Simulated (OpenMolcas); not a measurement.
Run report: Co³⁺, multiconfigurational calculation

System: Co³⁺, among 4 point charges of −2 e at 2.32 Å, tetrahedron (Td), whose field is part of the energies.
Method: state-averaged SS-CASPT2, IPEA shift 0.25, imaginary shift 0.1 hartree, closed shells 3s 3p correlated, active space 6 electrons in the shell 3d, basis ANO-RCC-VTZP, DKH2 scalar Hamiltonian, spin-orbit coupling by RASSI with atomic mean-field integrals (OpenMolcas).

### The input
```
&GATEWAY
Coord
1

Co 0.0 0.0 0.0
Basis=ANO-RCC-VTZP
Group=NoSym
NoMove
AngMom=0.0 0.0 0.0
AMFI
XField
4 Angstrom 0
1.339453 1.339453 1.339453 -2.000000
1.339453 -1.339453 -1.339453 -2.000000
-1.339453 1.339453 -1.339453 -2.000000
-1.339453 -1.339453 1.339453 -2.000000
&SEWARD
&RASSCF
FileOrb=start.orb
Symmetry=1
Spin=5
nActEl=6 0 0
Inactive=9
Ras2=5
CIRoot=5 5 1
SDav=5
CIMx=300
Iter=120 100
PrWF=0.3
OrbListing=Nothing
MaxOrb=0
>>> COPY $Project.JobIph JOB001
&RASSCF
FileOrb=start.orb
Symmetry=1
Spin=3
nActEl=6 0 0
Inactive=9
Ras2=5
CIRoot=45 45 1
SDav=45
CIMx=300
Iter=120 100
PrWF=0.3
OrbListing=Nothing
MaxOrb=0
>>> COPY $Project.JobIph JOB002
&RASSCF
FileOrb=start.orb
Symmetry=1
Spin=1
nActEl=6 0 0
Inactive=9
Ras2=5
CIRoot=50 50 1
SDav=50
CIMx=300
Iter=120 100
PrWF=0.3
OrbListing=Nothing
MaxOrb=0
>>> COPY $Project.JobIph JOB003
&RASSI
NrOfJobIphs=3 5 45 50
1 2 3 4 5
1 2 3 4 5 6 7 8 9 10 11 12 13 14 15 16 17 18 19 20 21 22 23 24 25 26 27
28 29 30 31 32 33 34 35 36 37 38 39 40 41 42 43 44 45
1 2 3 4 5 6 7 8 9 10 11 12 13 14 15 16 17 18 19 20 21 22 23 24 25 26 27
28 29 30 31 32 33 34 35 36 37 38 39 40 41 42 43 44 45 46 47 48 49 50
IphNames
JOB001
JOB002
JOB003
EJob
SpinOrbit
DIPRint=1.0
SOCoupling=1000.0
Subsets=2
Property=9
'ANGMOM' 1 'ANGMOM' 2 'ANGMOM' 3 'MLTPL  1' 1 'MLTPL  1' 2 'MLTPL  1' 3
'AMFI' 1 'AMFI' 2 'AMFI' 3
SOProperty=3
'ANGMOM' 1 'ANGMOM' 2 'ANGMOM' 3
>>> COPY JOB001 $Project.JobIph
&CASPT2
Multistate=5 1 2 3 4 5
NoMult
Frozen=5
IPEA=0.25
Imaginary=0.1
MaxIter=60
WThr=0.0 0.3 0.05
PrWF=0.5
NoMix
>>> COPY JOB002 $Project.JobIph
&CASPT2
Multistate=45 1 2 3 4 5 6 7 8 9 10 11 12 13 14 15 16 17 18 19 20 21 22
23 24 25 26 27 28 29 30 31 32 33 34 35 36 37 38 39 40 41 42 43 44 45
NoMult
Frozen=5
IPEA=0.25
Imaginary=0.1
MaxIter=60
WThr=0.0 0.3 0.05
PrWF=0.5
NoMix
>>> COPY JOB003 $Project.JobIph
&CASPT2
Multistate=50 1 2 3 4 5 6 7 8 9 10 11 12 13 14 15 16 17 18 19 20 21 22
23 24 25 26 27 28 29 30 31 32 33 34 35 36 37 38 39 40 41 42 43 44 45 46
47 48 49 50
NoMult
Frozen=5
IPEA=0.25
Imaginary=0.1
MaxIter=60
WThr=0.0 0.3 0.05
PrWF=0.5
NoMix
```

The file start.orb holds starting orbitals from an earlier step. A driver script formed the levels outside the program, from RASSI's spin-orbit matrix and the CASPT2 energies (for multi-state variants, the effective Hamiltonian), averaged over the components of each term or state. The log and the time are those of the CASPT2 step.

Hardware: 1 thread of Arm Neoverse V1, 24 GiB of memory available, shared host.

Launched with:
```bash
OMP_NUM_THREADS=1 MOLCAS_MEM=1689 MOLCAS_PROJECT=a pymolcas a.inp > a.log  # once for each step of the input, in one work folder
```

### Output (extracts)
```
--- CASPT2 ---
Orbital specifications:
      -----------------------

      Symmetry species                           1
                                                 a
      Frozen orbitals                            5
      Inactive orbitals                          4
      Active orbitals                            5
      Secondary orbitals                        45
      Deleted orbitals                           0
      Number of basis functions                 59
Type of calculation                        SS-CASPT2
      Fock operator                              state-specific
      IPEA shift                                 0.25
      Real shift                                 0.00
      Imaginary shift                            0.10
      The input orbitals will be transformed to quasi-canonical
Reference energy:       -1395.3237942393
      E2 (Non-variational):      -0.4061071997
      Shift correction:          -0.0000802799
      E2 (Variational):          -0.4061874796
      Total energy:           -1395.7299817189
      Residual norm:              0.0000003109
      Reference weight:           0.95366
      Contributions to the CASPT2 correlation energy
      Active & Virtual Only:         -0.1177501741
      One Inactive Excited:          -0.1980918619
      Two Inactive Excited:          -0.0902651637
Reference energy:       -1395.3237942393
      E2 (Non-variational):      -0.4061037266
      Shift correction:          -0.0000802650
      E2 (Variational):          -0.4061839916
      Total energy:           -1395.7299782309
      Residual norm:              0.0000003081
      Reference weight:           0.95366
      Contributions to the CASPT2 correlation energy
      Active & Virtual Only:         -0.1177462041
      One Inactive Excited:          -0.1980924431
      Two Inactive Excited:          -0.0902650794
::    CASPT2 Root  1     Total energy:  -1395.72998172
::    CASPT2 Root  2     Total energy:  -1395.72997823
::    CASPT2 Root  3     Total energy:  -1395.72628128
::    CASPT2 Root  4     Total energy:  -1395.72628128
::    CASPT2 Root  5     Total energy:  -1395.72628138
--- CASPT2 ---
Orbital specifications:
      -----------------------

      Symmetry species                           1
                                                 a
      Frozen orbitals                            5
      Inactive orbitals                          4
      Active orbitals                            5
      Secondary orbitals                        45
      Deleted orbitals                           0
      Number of basis functions                 59
Type of calculation                        SS-CASPT2
      Fock operator                              state-specific
      IPEA shift                                 0.25
      Real shift                                 0.00
      Imaginary shift                            0.10
      The input orbitals will be transformed to quasi-canonical
Reference energy:       -1395.2074527683
      E2 (Non-variational):      -0.4139789403
      Shift correction:          -0.0000808221
      E2 (Variational):          -0.4140597624
      Total energy:           -1395.6215125308
      Residual norm:              0.0000008495
      Reference weight:           0.95272
      Contributions to the CASPT2 correlation energy
      Active & Virtual Only:         -0.1194252519
      One Inactive Excited:          -0.2098032779
      Two Inactive Excited:          -0.0847504105
Reference energy:       -1395.2074527683
      E2 (Non-variational):      -0.4139988720
      Shift correction:          -0.0000808150
      E2 (Variational):          -0.4140796870
      Total energy:           -1395.6215324553
      Residual norm:              0.0000008489
      Reference weight:           0.95272
      Contributions to the CASPT2 correlation energy
      Active & Virtual Only:         -0.1194297464
      One Inactive Excited:          -0.2098073897
      Two Inactive Excited:          -0.0847617358
::    CASPT2 Root  1     Total energy:  -1395.62151253
::    CASPT2 Root  2     Total energy:  -1395.62153246
::    CASPT2 Root  3     Total energy:  -1395.62156232
::    CASPT2 Root  4     Total energy:  -1395.62173692
::    CASPT2 Root  5     Total energy:  -1395.62161178
::    CASPT2 Root  6     Total energy:  -1395.61973591
::    CASPT2 Root  7     Total energy:  -1395.61987311
::    CASPT2 Root  8     Total energy:  -1395.61984747
::    CASPT2 Root  9     Total energy:  -1395.61917255
::    CASPT2 Root 10     Total energy:  -1395.61918723
::    CASPT2 Root 11     Total energy:  -1395.61916581
::    CASPT2 Root 12     Total energy:  -1395.62176211
::    CASPT2 Root 13     Total energy:  -1395.62164369
::    CASPT2 Root 14     Total energy:  -1395.62162862
::    CASPT2 Root 15     Total energy:  -1395.61338750
::    CASPT2 Root 16     Total energy:  -1395.61287375
::    CASPT2 Root 17     Total energy:  -1395.61269751
::    CASPT2 Root 18     Total energy:  -1395.61268262
::    CASPT2 Root 19     Total energy:  -1395.60987969
::    CASPT2 Root 20     Total energy:  -1395.60977207
::    CASPT2 Root 21     Total energy:  -1395.60989002
::    CASPT2 Root 22     Total energy:  -1395.59804385
::    CASPT2 Root 23     Total energy:  -1395.59668964
::    CASPT2 Root 24     Total energy:  -1395.59664995
::    CASPT2 Root 25     Total energy:  -1395.59670198
::    CASPT2 Root 26     Total energy:  -1395.59618595
::    CASPT2 Root 27     Total energy:  -1395.59603492
::    CASPT2 Root 28     Total energy:  -1395.59382219
::    CASPT2 Root 29     Total energy:  -1395.59381896
::    CASPT2 Root 30     Total energy:  -1395.59383526
--- CASPT2 ---
Orbital specifications:
      -----------------------

      Symmetry species                           1
                                                 a
      Frozen orbitals                            5
      Inactive orbitals                          4
      Active orbitals                            5
      Secondary orbitals                        45
      Deleted orbitals                           0
      Number of basis functions                 59
Type of calculation                        SS-CASPT2
      Fock operator                              state-specific
      IPEA shift                                 0.25
      Real shift                                 0.00
      Imaginary shift                            0.10
      The input orbitals will be transformed to quasi-canonical
Reference energy:       -1395.1498474467
      E2 (Non-variational):      -0.4167077695
      Shift correction:          -0.0000819526
      E2 (Variational):          -0.4167897221
      Total energy:           -1395.5666371689
      Residual norm:              0.0000005786
      Reference weight:           0.95235
      Contributions to the CASPT2 correlation energy
      Active & Virtual Only:         -0.1201212850
      One Inactive Excited:          -0.2146945686
      Two Inactive Excited:          -0.0818919159
Reference energy:       -1395.1498474467
      E2 (Non-variational):      -0.4165801648
      Shift correction:          -0.0000819976
      E2 (Variational):          -0.4166621624
      Total energy:           -1395.5665096091
      Residual norm:              0.0000005802
      Reference weight:           0.95237
      Contributions to the CASPT2 correlation energy
      Active & Virtual Only:         -0.1200600728
      One Inactive Excited:          -0.2146342483
      Two Inactive Excited:          -0.0818858437
::    CASPT2 Root  1     Total energy:  -1395.56663717
::    CASPT2 Root  2     Total energy:  -1395.56650961
::    CASPT2 Root  3     Total energy:  -1395.56663047
::    CASPT2 Root  4     Total energy:  -1395.56638244
::    CASPT2 Root  5     Total energy:  -1395.56651246
::    CASPT2 Root  6     Total energy:  -1395.56732594
::    CASPT2 Root  7     Total energy:  -1395.56431673
::    CASPT2 Root  8     Total energy:  -1395.56435359
::    CASPT2 Root  9     Total energy:  -1395.56436330
::    CASPT2 Root 10     Total energy:  -1395.56472436
::    CASPT2 Root 11     Total energy:  -1395.56495944
::    CASPT2 Root 12     Total energy:  -1395.56479501
::    CASPT2 Root 13     Total energy:  -1395.56538468
::    CASPT2 Root 14     Total energy:  -1395.56371027
::    CASPT2 Root 15     Total energy:  -1395.56361863
::    CASPT2 Root 16     Total energy:  -1395.56355027
::    CASPT2 Root 17     Total energy:  -1395.55882176
::    CASPT2 Root 18     Total energy:  -1395.55861188
::    CASPT2 Root 19     Total energy:  -1395.55719521
::    CASPT2 Root 20     Total energy:  -1395.55715365
::    CASPT2 Root 21     Total energy:  -1395.55715063
::    CASPT2 Root 22     Total energy:  -1395.55365236
::    CASPT2 Root 23     Total energy:  -1395.53975365
::    CASPT2 Root 24     Total energy:  -1395.53576196
::    CASPT2 Root 25     Total energy:  -1395.53574392
::    CASPT2 Root 26     Total energy:  -1395.53209903
::    CASPT2 Root 27     Total energy:  -1395.53211458
::    CASPT2 Root 28     Total energy:  -1395.53213050
::    CASPT2 Root 29     Total energy:  -1395.49818298
::    CASPT2 Root 30     Total energy:  -1395.49819597
```

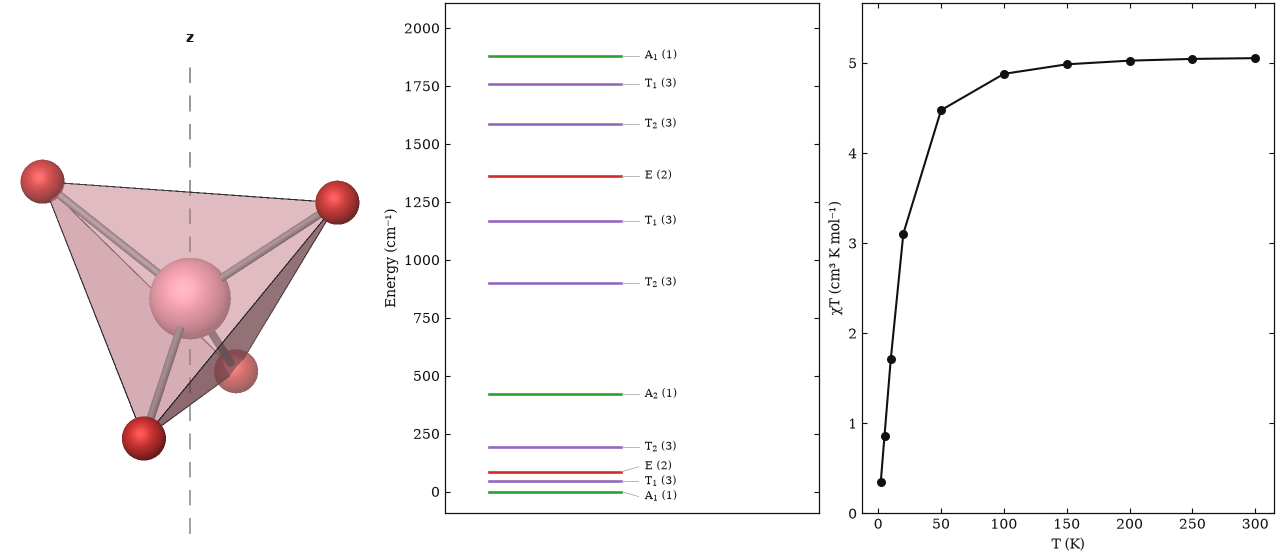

Figure 1. Co³⁺ (3d⁶) among 4 point charges of −2 e at 2.32 Å, arranged as: tetrahedron (Td), with its levels and susceptibility. Labels give the representation in O, Td, D4 or D3 as the site allows (double group for half-integer spin) where it could be assigned and, in brackets, the degeneracy; spin-free states, where drawn, share the zero of the spin-orbit levels. Powder susceptibility by Van Vleck's formula. The ground level is A₁, non-degenerate, 100 % from states of spin multiplicity 5. The next level lies at 43 cm⁻¹ (T₁). χT is 0.344 cm³ K mol⁻¹ at 2 K and 5.05 at 300 K, an effective moment of 6.36 μB.

### Summary

- outcome: converged; degenerate states are split by up to 388 cm⁻¹
- energy of the lowest spin-free term: −1395.72998 hartree
- energy of the lowest spin-orbit level: −1395.73203 hartree
- CASPT2 correlation energy: −0.4062 hartree
- largest spread among components of a term: 388.2 cm⁻¹
- lowest reference weight: 0.941
- wall time: 25 s

### Notes

The components of ³T2, which symmetry makes degenerate, are split by 388 cm⁻¹ in CASPT2, and those of 5 more by over 50 cm⁻¹. This is an artefact; the levels of such states rest on averages and are uncertain by about as much. Limits: point charges lack covalency, field too small at true ligand charges.
